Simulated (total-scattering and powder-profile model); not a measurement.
# Preferred orientation in the powder pattern of NaVGe₂O₆

NaVGe₂O₆ in the monoclinic space group C2/c, a = 9.960 Å, b = 8.853 Å, c = 5.486 Å and β = 106.4°. The lines were simulated for Cu Kα₁ radiation, once for crystallites that point in all directions alike and once for a sample with a preferred orientation. Lines that stand closer than their width are drawn as one, and each pattern is scaled to its own strongest.

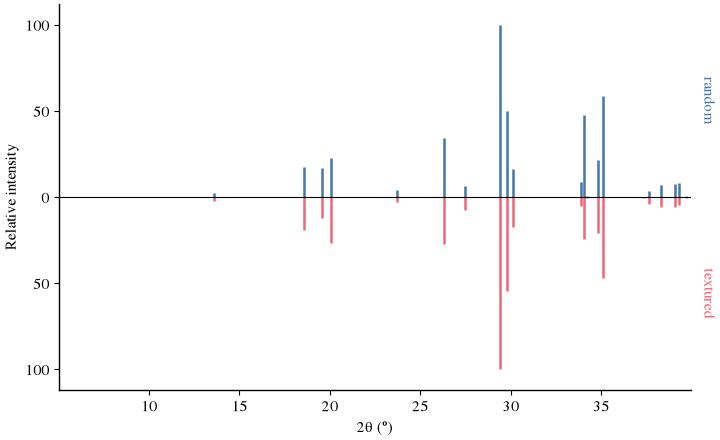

(002) at 34.0° changes most, from 47 % to 25 % of the strongest peak. The texture follows the March–Dollase function with parameter 1.2, over 1: crystallites lie mostly with (001) planes standing on the sample's surface, as needles do, and reflections of planes near to (001) lose. Positions don't change, so such a pattern still fits the lattice but not the intensities that the structure alone would give.
